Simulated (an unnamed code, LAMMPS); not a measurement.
# Molecular dynamics of glassy 72P2O5-17MgO-6Fe2O3-6ZrO2 (mol %) (105 atoms)

Aim: follow glassy 72P2O5-17MgO-6Fe2O3-6ZrO2 (mol %) (105 atoms) for a short time with forces from DFT, then look at structure and electrons in the last frame.

Main program and level: unnamed code; Kohn-Sham DFT, PBE, PAW (set soft_2), plane waves.

### Step 1. The starting structure

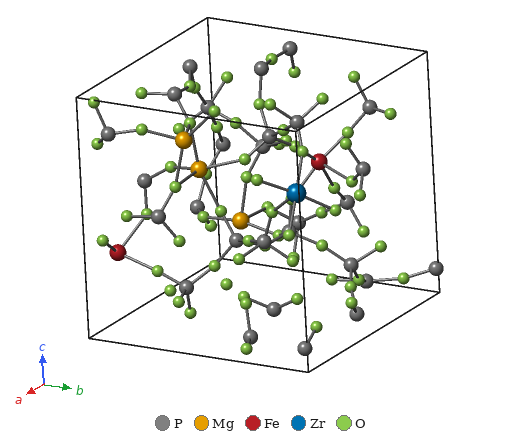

Start, viewed slightly off an axis; phosphorus grey, magnesium orange, iron red, zirconium blue, oxygen green. Bonds to atoms that aren't drawn are left out. Some periodic images of atoms are drawn too.

The cell holds 105 atoms: 26 P, 3 Mg, 2 Fe, 1 Zr and 73 O. Its edges and angles: a = 11.255 Å, b = 11.255 Å, c = 11.255 Å, α = 90.0°, β = 90.0°, γ = 90.0°. 105 atoms (26 P, 3 Mg, 2 Fe, 1 Zr, 73 O) placed at random at 2.56 g/cm³, melted at 4000 K for 10 ps at fixed volume with the Morse and Coulomb pair potential with partial charges (Pedone, Malavasi, Menziani, Cormack and Segre, J. Phys. Chem. B 110, 11780 (2006)). Quenched from 4000 K to 300 K at 10 K/ps and fixed volume, held 10 ps at zero pressure.

Before any run, some limits are plain. The quench rate of 10 K/ps is many orders above laboratory rates, so the cell is likely richer in defects and strain than a real sample. The network of bonds at the start is that of the classical potential that made the cell. Without a Hubbard term or exact exchange, open shells on Fe are likely too delocalised. Sampling is at Γ alone, for a cell whose shortest periodic width is 11 Å.

### Step 2. Dynamics started at 300 K

A Nosé–Hoover thermostat steers the temperature while disturbing the dynamics little. The time step is 1.0 fs.

File input.yaml:

```yaml
crystal:
  lattice:
    - [11.25485, 0.0, 0.0]
    - [0.0, 11.25485, 0.0]
    - [0.0, 0.0, 11.25485]
  atoms:
    - { symbol: P, position: [0.39222, 0.56756, 0.3207] }
    - { symbol: P, position: [0.99828, 0.98853, 0.09734] }
    - { symbol: P, position: [0.21264, 0.11238, 0.71406] }
    - { symbol: P, position: [0.75555, 0.30847, 0.17375] }
    [... 95 atom lines left out ...]
    - { symbol: O, position: [0.08377, 0.28249, 0.28017] }
    - { symbol: O, position: [0.3168, 0.47129, 0.26651] }
    - { symbol: O, position: [0.91052, 0.02962, 0.78262] }
    - { symbol: O, position: [0.72719, 0.99322, 0.5815] }
    - { symbol: O, position: [0.42232, 0.63448, 0.69482] }
    - { symbol: O, position: [0.17308, 0.72415, 0.68227] }
magnetization:
  spin_polarized: true
kpoints:
  mp_grid: { grid: [1, 1, 1] }
hamiltonian:
  xc: pbe
scf:
  occupations: { method: gaussian, width: 0.05 }
output:
  forces: true
  stress: true
md:
  timestep: 1.0
  n_steps: 86
  ensemble: nvt_nose_hoover
  temperature: 300
  initial_velocities: maxwell_boltzmann
  seed: 2062
```

Command:

```console
dft run input.yaml --threads 8 --pin off --max-ram 15872MiB --backend cpu --events-out ev --progress --plain --runs-dir out
```

It took 11 min on 8 threads of Intel Xeon Platinum 8488C (Sapphire Rapids), shared host; peak memory 3.9 GiB; 82 min of CPU time.

The program notes that the SCF threshold is loose for the stress and it switched symmetry off.

Rows from the run:

| time (fs) | T (K) | potential (meV/atom) | conserved (meV/atom) |
| --- | --- | --- | --- |
| 0.0 | 300 | 0.0 | 0.00 |
| 6.0 | 431 | -16.8 | -0.07 |
| 11.0 | 588 | -37.2 | -0.13 |
| 17.0 | 601 | -39.5 | -0.08 |
| 23.0 | 542 | -33.2 | -0.10 |
| 29.0 | 409 | -17.3 | -0.03 |
| 34.0 | 407 | -18.1 | -0.03 |
| 40.0 | 544 | -37.2 | -0.13 |
| 46.0 | 563 | -41.5 | -0.07 |
| 52.0 | 590 | -47.1 | -0.13 |
| 57.0 | 533 | -41.5 | -0.09 |
| 63.0 | 491 | -37.9 | -0.07 |
| 69.0 | 541 | -45.9 | -0.13 |
| 75.0 | 535 | -46.7 | -0.08 |
| 80.0 | 572 | -52.9 | -0.12 |
| 86.0 | 556 | -52.7 | -0.11 |

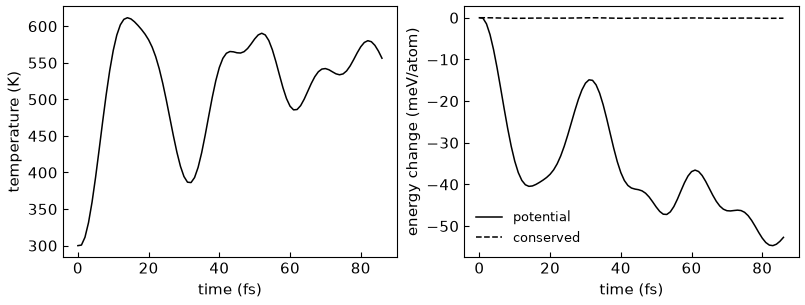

Temperature and energies against time.

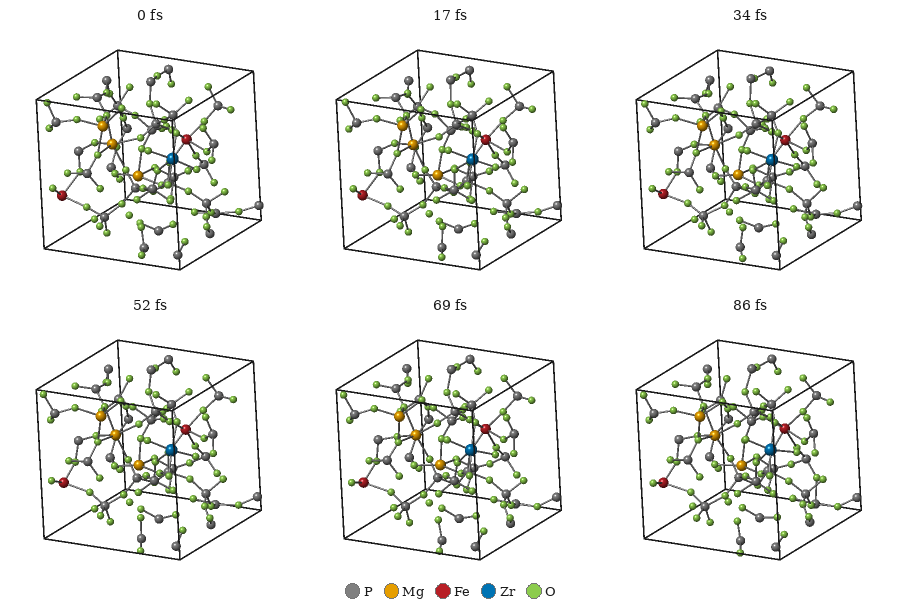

6 frames of the run. Bonds to atoms that aren't drawn are left out.

Mean square displacement from the first frame to the last: P 0.050 Å², Mg 0.18 Å², Fe 0.056 Å², Zr 0.023 Å², O 0.12 Å².

Table of mean square displacement by time lag:

| time lag (fs) | Fe (Å²) | Mg (Å²) | O (Å²) | P (Å²) | Zr (Å²) |
| --- | --- | --- | --- | --- | --- |
| 1.0 | 1.9e-5 | 5.9e-5 | 7.7e-5 | 4.7e-5 | 7.6e-6 |
| 6.0 | 6.9e-4 | 0.00215 | 0.00270 | 0.00165 | 2.7e-4 |
| 11.0 | 0.00232 | 0.00723 | 0.00845 | 0.00510 | 9.1e-4 |
| 16.0 | 0.00481 | 0.0152 | 0.0161 | 0.00943 | 0.00190 |
| 22.0 | 0.00866 | 0.0284 | 0.0261 | 0.0146 | 0.00349 |
| 27.0 | 0.0123 | 0.0420 | 0.0344 | 0.0183 | 0.00507 |
| 32.0 | 0.0162 | 0.0577 | 0.0423 | 0.0214 | 0.00682 |
| 37.0 | 0.0202 | 0.0750 | 0.0498 | 0.0239 | 0.00865 |
| 43.0 | 0.0250 | 0.0972 | 0.0581 | 0.0259 | 0.0109 |

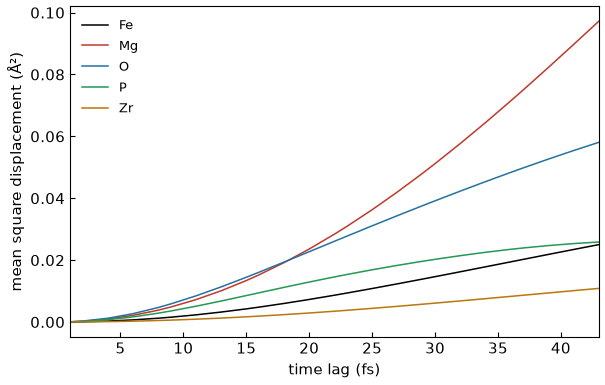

Mean square displacement against time lag.

Over the second half of 86 fs the temperature averages 548 K with swings of 30 K r.m.s. The conserved energy stays within 0.14 meV/atom. From first frame to last Mg has the largest mean square displacement, 0.18 Å² at the end; the farthest move is 0.63 Å. The mean temperature of 548 K lies well off the 300 K of the input, so the thermostat hasn't yet brought the run to equilibrium. The count of bonds goes from 138 in the first frame to 138 in the last, by one set of cutoffs: 2 pairs passed out of them and 2 came within. The run spans 0.09 ps, too short for its means to be equilibrium values.

### Step 3. Local order late in the run

The g(r) is a mean over the second half; what follows it is taken at the last frame.

Density 2.62 g/cm³, 13.58 Å³ an atom.

Mean of 16 frames. Pair distribution functions g(r), in bins of 0.2 Å:

| r (Å) | total | O-O | O-P | O-Mg | O-Fe | O-Zr | P-P |
| --- | --- | --- | --- | --- | --- | --- | --- |
| 1.40 | 0.99 | 0.00 | 2.89 | 0.00 | 0.00 | 0.00 | 0.00 |
| 1.60 | 3.19 | 0.00 | 9.23 | 0.00 | 0.00 | 0.00 | 0.00 |
| 1.80 | 0.35 | 0.00 | 0.69 | 0.97 | 2.84 | 0.00 | 0.00 |
| 2.00 | 0.37 | 0.00 | 0.08 | 3.92 | 3.57 | 7.15 | 0.00 |
| 2.20 | 0.28 | 0.09 | 0.04 | 2.71 | 2.50 | 3.56 | 0.00 |
| 2.40 | 1.11 | 2.15 | 0.08 | 0.35 | 1.24 | 0.00 | 0.00 |
| 2.60 | 1.68 | 3.38 | 0.05 | 0.31 | 0.33 | 0.00 | 0.00 |
| 2.80 | 0.51 | 0.99 | 0.03 | 0.08 | 0.22 | 0.00 | 0.24 |
| 3.00 | 0.76 | 1.00 | 0.29 | 0.35 | 0.00 | 0.00 | 2.50 |
| 3.20 | 0.87 | 0.80 | 0.59 | 0.31 | 0.00 | 0.00 | 2.88 |
| 3.40 | 0.76 | 0.66 | 0.86 | 0.69 | 0.53 | 0.08 | 0.26 |
| 3.60 | 0.93 | 0.58 | 1.44 | 0.73 | 0.61 | 1.50 | 0.20 |
| 3.80 | 1.03 | 0.53 | 1.90 | 1.24 | 0.62 | 0.82 | 0.45 |
| 4.00 | 1.23 | 0.78 | 2.05 | 0.93 | 0.71 | 0.91 | 1.12 |
| 4.20 | 1.12 | 1.04 | 1.29 | 0.90 | 1.82 | 1.78 | 0.76 |
| 4.40 | 1.06 | 1.05 | 0.84 | 1.80 | 2.24 | 1.92 | 1.42 |
| 4.60 | 1.13 | 1.31 | 0.73 | 1.60 | 1.14 | 2.08 | 1.60 |
| 4.80 | 1.12 | 1.36 | 0.74 | 1.54 | 1.38 | 0.83 | 1.07 |
| 5.00 | 1.00 | 1.27 | 0.59 | 0.90 | 0.80 | 0.52 | 1.36 |
| 5.20 | 1.09 | 1.14 | 0.99 | 0.84 | 0.56 | 0.83 | 1.47 |
| 5.40 | 0.96 | 0.86 | 1.13 | 0.77 | 0.39 | 0.50 | 1.05 |

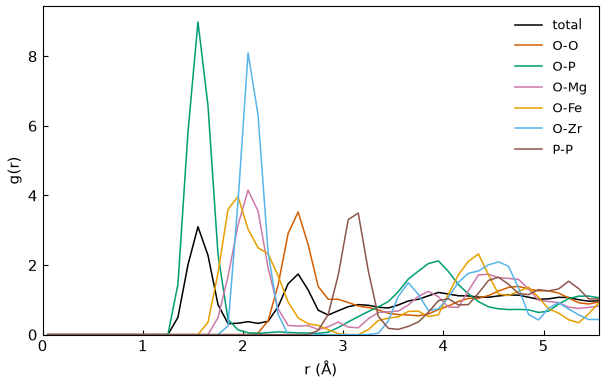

Pair distribution functions, lightly smoothed.

Bonds by pair of elements; cutoffs follow the first minimum of g(r), held within bounds set by covalent radii, and pairs that aren't listed don't count as bonded:

| pair A-B | cutoff (Å) | bonds | mean length (Å) | spread (Å) | shortest (Å) | B about A | A about B |
| --- | --- | --- | --- | --- | --- | --- | --- |
| O-P | 2.11 | 107 | 1.59 | 0.089 | 1.42 | 1.47 | 4.12 |
| O-Mg | 2.48 | 14 | 2.10 | 0.17 | 1.85 | 0.192 | 4.67 |
| O-Fe | 2.63 | 11 | 2.09 | 0.18 | 1.85 | 0.151 | 5.5 |
| O-Zr | 2.82 | 6 | 2.10 | 0.049 | 2.02 | 0.082 | 6 |

How many atoms have how many bonded neighbours:

| element | mean | 1 | 2 | 3 | 4 | 5 | 6 |
| --- | --- | --- | --- | --- | --- | --- | --- |
| Fe | 5.5 | 0 | 0 | 0 | 0 | 1 | 1 |
| Mg | 4.67 | 0 | 0 | 0 | 1 | 2 | 0 |
| O | 1.89 | 10 | 61 | 2 | 0 | 0 | 0 |
| P | 4.12 | 0 | 0 | 0 | 24 | 1 | 1 |
| Zr | 6 | 0 | 0 | 0 | 0 | 0 | 1 |

Bond angles (no mean is given where the spread exceeds 20°):

| angle | count | mean (°) | spread (°) |
| --- | --- | --- | --- |
| O-P-O | 169 | 109 | 13.9 |
| P-O-P | 34 | 146 | 12.4 |
| O-Mg-O | 26 | - | - |
| O-Fe-O | 25 | - | - |
| O-Zr-O | 15 | - | - |

Oxygen atoms by the number of network formers (Si, P, Ge, B, Al, As, Ga) bound to them:

| network formers bound to O | O atoms | per cent |
| --- | --- | --- |
| 0 | 0 | 0 |
| 1 | 39 | 53.4 |
| 2 | 34 | 46.6 |

Network units: each former by its oxygen neighbours and how many of them bridge to another former:

| former | O neighbours | bridging O | atoms |
| --- | --- | --- | --- |
| P | 4 | 1 | 2 |
| P | 4 | 2 | 11 |
| P | 4 | 3 | 9 |
| P | 4 | 4 | 2 |
| P | 5 | 3 | 1 |
| P | 6 | 6 | 1 |

Bond length by coordination (bonds to H left out):

| element | coordination | atoms | mean bond length (Å) |
| --- | --- | --- | --- |
| Fe | 5 | 1 | 2.02 |
| Fe | 6 | 1 | 2.14 |
| Mg | 4 | 1 | 1.98 |
| Mg | 5 | 2 | 2.15 |
| O | 1 | 10 | 1.48 |
| O | 2 | 61 | 1.71 |
| O | 3 | 2 | 1.98 |
| P | 4 | 24 | 1.58 |
| P | 5 | 1 | 1.66 |
| P | 6 | 1 | 1.70 |

Rings of the network by King's shortest-path rule, up to 12 atoms, one path for each pair of neighbours; H, halogens, alkali and alkaline-earth atoms are left out, and the last column divides by all other atoms, bonded or not:

| ring size (atoms) | rings | per network atom |
| --- | --- | --- |
| 8 | 8 | 0.078 |
| 10 | 5 | 0.049 |
| 12 | 14 | 0.137 |

First main peaks of g(r), for some of the pairs, lie near 2.5 Å (O-O), 1.6 Å (O-P), 2.1 Å (O-Mg), 1.9 Å (O-Fe), 2.1 Å (O-Zr) and 3.1 Å (P-P). With the cutoffs above, 50 % of Fe atoms have 5 and as many 6, 67 % of Mg atoms have 5, 84 % of O atoms have 2 and 92 % of P atoms have 4 bonded neighbours. The O-P-O angle averages 109° with a spread of 14°. Counting bonds to P alone, not to Fe and Zr, 47 % of the oxygens join two of these atoms and 53 % one. The commonest P unit has 4 oxygens, 2 of them shared with other formers (11 of 26 atoms). Rings of 12 atoms are the most common (52 % of those counted); sizes run from 8 to 12, where the search stops.

(Continued in part 2 of 2.)

[Logs are printed without paths, hosts, clocks, repeated set-up lines and the standing remarks that a program may print on its own settings, such as how far it seeks lower states.]

[Hosts, paths, dates, database ids (printed as entryN), source tags and the programs' standing remarks are cut or masked in the printed files.]
